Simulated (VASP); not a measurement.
**SnO$_{2}$: ELF calculation (part 1 of 2)**

- system: SnO$_{2}$ (6 atoms in the cell)
- method: Kohn-Sham DFT of a periodic cell, MS2, VASP PAW PBE potentials, recommended, no spin polarisation (VASP 6.6.1)

The structure derives from a Materials Project entry.

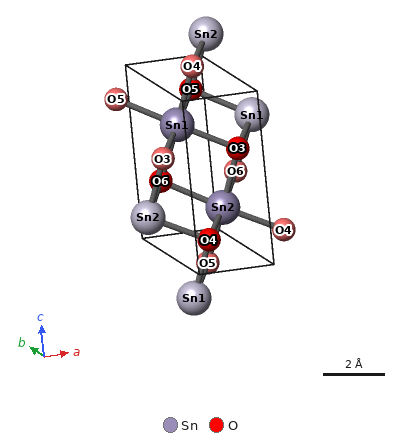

The input geometry (ball-and-stick view of the cell of the calculation, set on other vectors, seen slightly off an axis; neighbours outside the cell are drawn fainter; atoms are numbered from 1 in the order of the input). Near neighbours in the crystal (not all of them lie inside the picture): Sn has 6 O at 2.04 to 2.28 Å; O has 3 Sn at 2.04 to 2.28 Å.

**INCAR**
```
ALGO = Normal
EDIFF = 0.001
ENCUT = 800
ISIF = 2
ISMEAR = -5
LASPH = True
LCHARG = True
LELF = True
LMIXTAU = True
LREAL = False
LWAVE = False
METAGGA = MS2
NELM = 60
PREC = Accurate
SIGMA = 0.05
```

**KPOINTS**
```
k-points
0
Gamma
  4 3 2
```

**POSCAR**
```
SnO2
1.0
    3.2979466200      0.0136555700     -0.0417034600
   -1.7069329000      1.0952388300      4.5803263300
   -0.0236521500     -5.8032998800     -0.1573554000
Sn O
2 4
Direct
    0.2676780000      0.5124030000      0.7480660000
    0.7583200000      0.5051530000      0.2408850000
    0.8474810000      0.7171800000      0.6179530000
    0.3323070000      0.7107280000      0.1186540000
    0.6430060000      0.2793200000      0.8808560000
    0.1624240000      0.2819660000      0.3826400000
```

Launch command:
```bash
cat potpaw_PBE.64/Sn_d/POTCAR potpaw_PBE.64/O/POTCAR > POTCAR
mpirun -np 1 vasp_std > vasp.out
```

**OSZICAR**
```
N       E                     dE             d eps       ncg     rms          rms(c)
DAV:   1     0.689502972616E+03    0.68950E+03   -0.31456E+04   924   0.297E+03
DAV:   2     0.468401405347E+02   -0.64266E+03   -0.62248E+03   941   0.763E+02
DAV:   3    -0.721653663612E+02   -0.11901E+03   -0.11738E+03   987   0.254E+02
DAV:   4    -0.793036990037E+02   -0.71383E+01   -0.70971E+01  1037   0.675E+01
DAV:   5    -0.795149490109E+02   -0.21125E+00   -0.21114E+00  1056   0.122E+01    0.149E+01
DAV:   6    -0.421699229093E+02    0.37345E+02   -0.32398E+01  1284   0.995E+01    0.774E+00
DAV:   7    -0.398223292595E+02    0.23476E+01   -0.12114E+01   868   0.302E+01    0.362E+00
DAV:   8    -0.383707045911E+02    0.14516E+01   -0.14442E+00   924   0.119E+01    0.184E+00
DAV:   9    -0.385376583916E+02   -0.16695E+00   -0.10377E+00  1081   0.118E+01    0.145E+00
DAV:  10    -0.384660330416E+02    0.71625E-01   -0.28254E-01  1174   0.627E+00    0.645E-01
DAV:  11    -0.384395211303E+02    0.26512E-01   -0.64056E-02   945   0.242E+00    0.413E-01
DAV:  12    -0.384619867705E+02   -0.22466E-01   -0.72534E-02  1053   0.293E+00    0.147E-01
DAV:  13    -0.384614659444E+02    0.52083E-03   -0.50447E-03  1049   0.796E-01
   1 F= -.38461466E+02 E0= -.38461466E+02  d E =0.000000E+00
```

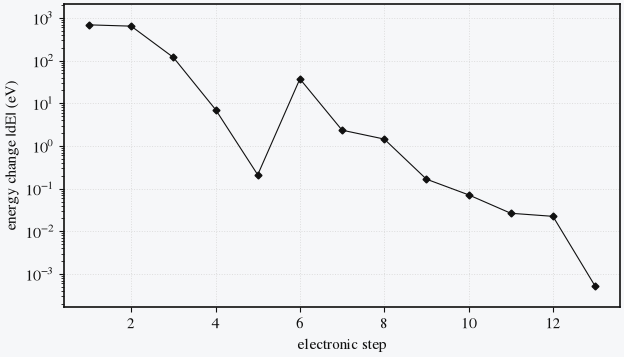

Convergence of the self-consistent field: energy change |dE| against the electronic step. It takes 13 electronic steps. The density is held fixed in the first few steps, and dE rises again when its update begins.

**Parts of OUTCAR**
```
EDIFF = 0.001
   ENCUT = 800
   ISIF = 2
   ISMEAR = -5
   LASPH = True
   LREAL = False
   METAGGA = MS2
   NELM = 60
   PREC = Accurate

 ion  position               nearest neighbor table
   1  0.268  0.512  0.748-   3 2.07   4 2.11   6 2.12   3 2.21   5 2.22   5 2.23   2 3.29   2 3.33
                             2 3.36   2 3.37
   2  0.758  0.505  0.241-   4 2.04   5 2.08   3 2.16   6 2.17   4 2.21   6 2.28   1 3.29   1 3.33
                             1 3.36   1 3.37
   3  0.847  0.717  0.618-   1 2.07   2 2.16   1 2.21
   4  0.332  0.711  0.119-   2 2.04   1 2.11   2 2.21
   5  0.643  0.279  0.881-   2 2.08   1 2.22   1 2.23
   6  0.162  0.282  0.383-   1 2.12   2 2.17   2 2.28

  LATTYP: Found a triclinic cell.
 ALAT       =     4.9355920621
 B/A-ratio  =     0.6682559079
 C/A-ratio  =     1.1762481435
 COS(alpha) =     0.0078697369
 COS(beta)  =     0.2508265300
 COS(gamma) =     0.3116296708

  Lattice vectors:

 A1 = (   1.5910137200,   1.1088944000,   4.5386228700)
 A2 = (   3.2979466200,   0.0136555700,  -0.0417034600)
 A3 = (   0.0236521500,   5.8032998800,   0.1573554000)

Analysis of symmetry for initial positions (statically):
=====================================================================
 Subroutine PRICEL returns:
 Original cell was already a primitive cell.

 Routine SETGRP: Setting up the symmetry group for a
 triclinic supercell.

 Subroutine GETGRP returns: Found  1 space group operations
 (whereof  1 operations were pure point group operations)
 out of a pool of  2 trial point group operations.

The static configuration has the point symmetry C_1 .

Analysis of symmetry for dynamics (positions and initial velocities):
=====================================================================
 Subroutine PRICEL returns:
 Original cell was already a primitive cell.

 Routine SETGRP: Setting up the symmetry group for a
 triclinic supercell.

 Subroutine GETGRP returns: Found  1 space group operations
 (whereof  1 operations were pure point group operations)
 out of a pool of  2 trial point group operations.

The dynamic configuration has the point symmetry C_1 .

 Subroutine INISYM returns: Found  1 space group operations
 (whereof  1 operations are pure point group operations),
 and found     1 'primitive' translations

----------------------------------------------------------------------------------------

                                     Primitive cell

  volume of cell :      86.6750

  direct lattice vectors                    reciprocal lattice vectors
     3.297946620  0.013655570 -0.041703460     0.304685956 -0.004348769  0.114586033
    -1.706932900  1.095238830  4.580326330     0.002817033 -0.005998683  0.220809262
    -0.023652150 -5.803299880 -0.157355400     0.001248597 -0.173458101  0.041942278

  length of vectors
     3.298238554  5.009247180  5.805481000     0.325549386  0.220908692  0.178461274

  position of ions in fractional coordinates (direct lattice)
     0.267678000  0.512403000  0.748066000
     0.758320000  0.505153000  0.240885000
     0.847481000  0.717180000  0.617953000
     0.332307000  0.710728000  0.118654000
     0.643006000  0.279320000  0.880856000
     0.162424000  0.281966000  0.382640000

  ion indices of the primitive-cell ions
   primitive index   ion index
                 1           1
                 2           2
                 3           3
                 4           4
                 5           5
                 6           6

----------------------------------------------------------------------------------------

 KPOINTS: k-points

Automatic generation of k-mesh.
 Grid dimensions read from file:
 generate k-points for:    4    3    2

 Generating k-lattice:

  Cartesian coordinates                     Fractional coordinates (reciprocal lattice)
     0.076171489 -0.001087192  0.028646508     0.250000000  0.000000000  0.000000000
     0.000939011 -0.001999561  0.073603087     0.000000000  0.333333333 -0.000000000
     0.000624299 -0.086729050  0.020971139    -0.000000000  0.000000000  0.500000000

  Length of vectors
     0.081387346  0.073636231  0.089230637

  Shift w.r.t. Gamma in fractional coordinates (k-lattice)
     0.000000000  0.000000000  0.000000000

 TETIRR: Found     72 inequivalent tetrahedra from      144

 Subroutine IBZKPT returns following result:
 ===========================================

 Found     14 irreducible k-points:

 Following reciprocal coordinates:
            Coordinates               Weight
  0.000000  0.000000  0.000000      1.000000
  0.250000  0.000000  0.000000      2.000000
  0.500000  0.000000  0.000000      1.000000
 -0.000000  0.333333  0.000000      2.000000
  0.250000  0.333333  0.000000      2.000000
  0.500000  0.333333  0.000000      2.000000
 -0.250000  0.333333  0.000000      2.000000
 -0.000000  0.000000  0.500000      1.000000
  0.250000  0.000000  0.500000      2.000000
  0.500000  0.000000  0.500000      1.000000
 -0.000000  0.333333  0.500000      2.000000
  0.250000  0.333333  0.500000      2.000000
  0.500000  0.333333  0.500000      2.000000
 -0.250000  0.333333  0.500000      2.000000
   k-points           NKPTS =     14   k-points in BZ     NKDIM =     14   number of bands    NBANDS=     31
   number of dos      NEDOS =    301   number of ions     NIONS =      6
   total plane-waves  NPLWV =  77760
   dimension x,y,z NGX =    30 NGY =   48 NGZ =   54
   dimension x,y,z NGXF=    60 NGYF=   96 NGZF=  108
   ions per type =               2   4
   NGX,Y,Z   is equivalent  to a cutoff of  15.12, 15.93, 15.46 a.u.
   NGXF,Y,Z  is equivalent  to a cutoff of  30.24, 31.86, 30.93 a.u.
 SYSTEM =  unknown system
   PREC   = accura    normal or accurate (medium, high low for compatibility)
   ISTART =      0    job   : 0-new  1-cont  2-samecut
   ICHARG =      2    charge: 1-file 2-atom 10-const
   ISPIN  =      1    spin polarized calculation?
   LNONCOLLINEAR =      F non collinear calculations
   LSORBIT =      F    spin-orbit coupling
   LASPH  =      T    aspherical Exc in radial PAW
   ENCUT  =  800.0 eV  58.80 Ry    7.67 a.u.   7.61 11.55 13.39*2*pi/ulx,y,z
   NELM   =     60;   NELMIN=  2; NELMDL= -5     # of ELM steps
   EDIFF  = 0.1E-02   stopping-criterion for ELM
   LREAL  =      F    real-space projection
   EDIFFG = 0.1E-01   stopping-criterion for IOM
   NSW    =      0    number of steps for IOM
   IBRION =     -1    ionic relax: 0-MD 1-quasi-New 2-CG
   NFREE  =      0    steps in history (QN), initial steepest desc. (CG)
   ISIF   =      2    stress and relaxation
   ISYM   =      2    0-nonsym 1-usesym 2-fastsym
   POTIM  = 0.5000    time-step for ionic-motion
   TEBEG  =    0.0;   TEEND  =   0.0 temperature during run
   PSTRESS=    0.0 pullay stress
   NELECT =      52.0000    total number of electrons
   NUPDOWN=      -1.0000    fix difference up-down
   EMIN   =  10.00;   EMAX   =-10.00  energy-range for DOS
   EFERMI =   0.00;   METHOD = LEGACY
   ISMEAR =    -5;   SIGMA  =   0.05  broadening in eV -4-tet -1-fermi 0-gaus
   EFERMI_NEDOS =   21; number of points for ismear=-14 and -15
   IALGO  =     38    algorithm
   IMIX   =      4    mixing-type and parameters
     AMIX     =   0.40;   BMIX     =  1.00
     AMIX_MAG =   1.60;   BMIX_MAG =  1.00
  volume/ion in A,a.u.               =      14.45        97.49
  Fermi-wavevector in a.u.,A,eV,Ry     =   1.380738  2.609216 25.938655  1.906437
  Thomas-Fermi vector in A             =   2.505587
   LORBIT       =      0    0 simple, 1 ext, 2 COOP (PROOUT), +10 PAW based schemes
   METAGGA = MS2    functional components
   LHFCALC =     F    Hartree Fock is set to
   AEXX    =    0.0000 exact exchange contribution
   IVDW    =     0    specifies the selected vdW correction
   LEPSILON=     F    determine dielectric tensor
   LRPA    =     F    only Hartree local field effects (RPA)
 non-spin polarized calculation
 Fermi weights with tetrahedron method with Bloechl corrections
  energy-cutoff  :      800.00
  volume of cell :       86.68
 maximum number of plane-waves:      4487
   NGX = 15   NGY = 23   NGZ = 27

 number of electron      52.0000003 magnetization

 Free energy of the ion-electron system (eV)
  ---------------------------------------------------
  ext. energy  EPLUGINS =         0.00000000
  ---------------------------------------------------
  free energy    TOTEN  =       -38.46146594 eV

  energy without entropy =      -38.46146594  energy(sigma->0) =      -38.46146594

 E-fermi :   3.4439     XC(G=0): -10.7611     alpha+bet :-11.7956

 val. band max:        3.3759642867   @ k =   0.2500   0.0000   0.5000
 cond. band min:       4.7196344689   @ k =   0.0000   0.0000   0.0000
 fundamental gap:      1.3436701822
 Fermi energy:         3.4439150796
```

Time and hardware: the VASP run behind this (6 atoms in its input) needed 3.8 min (wall time) on one MPI rank of Intel Xeon Platinum 8559C (Emerald Rapids). The host was shared with other jobs.
